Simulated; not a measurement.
# Monte Carlo simulation of the spins in YCrO₄

YCrO₄, tetragonal, space group I4₁/amd (No. 141); a = 7.112 Å and c = 6.251 Å. Classical Heisenberg spins (432 of them), simulated by Monte Carlo with exchange couplings computed with PBE with a Hubbard term (U − J = 3.5 eV on Cr, a chosen value on which the result depends).

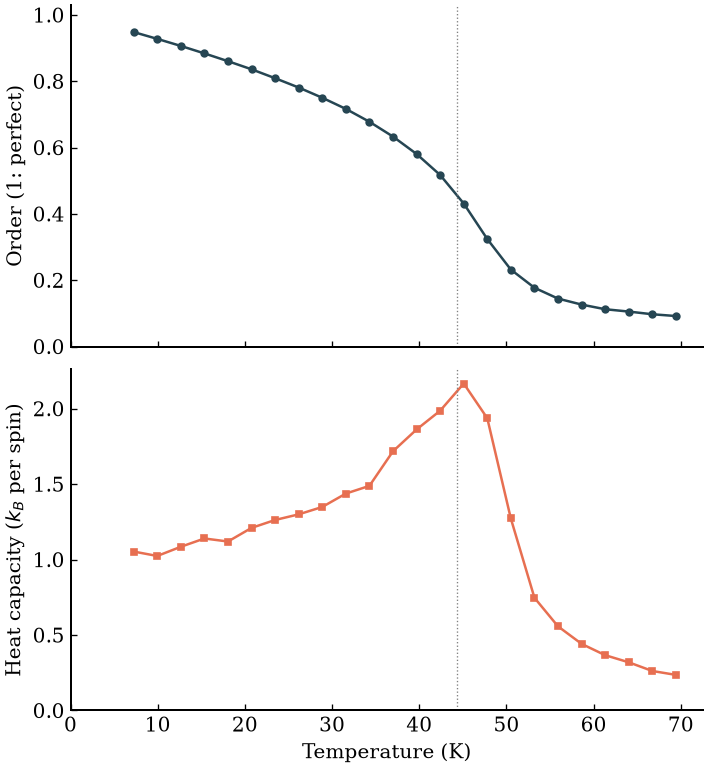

The heat capacity peaks near 44 K, where the ferromagnetic order breaks down; the grid of temperatures makes this uncertain by some 3 K. Mean-field theory with the same couplings puts the transition at 60 K, about 40 % higher, because it leaves out the fluctuations of neighbouring spins. Couplings and temperature belong to the order that was computed; the real material may order differently. Above the peak a little order remains because the simulated piece of crystal is finite, and the scatter of the points is statistical. Towards low temperature the heat capacity tends to one k_B per spin, not to zero: the spins are classical vectors.

Run time: 11 min on 4 threads of Arm Neoverse V1, shared host (SCF, exchange couplings and bands, from a saved state, PBE+U, spin-polarised, YCrO4, 12 atoms, k-mesh 6×6×6, cutoff 420 eV). The earlier runs whose files it reads are not counted.
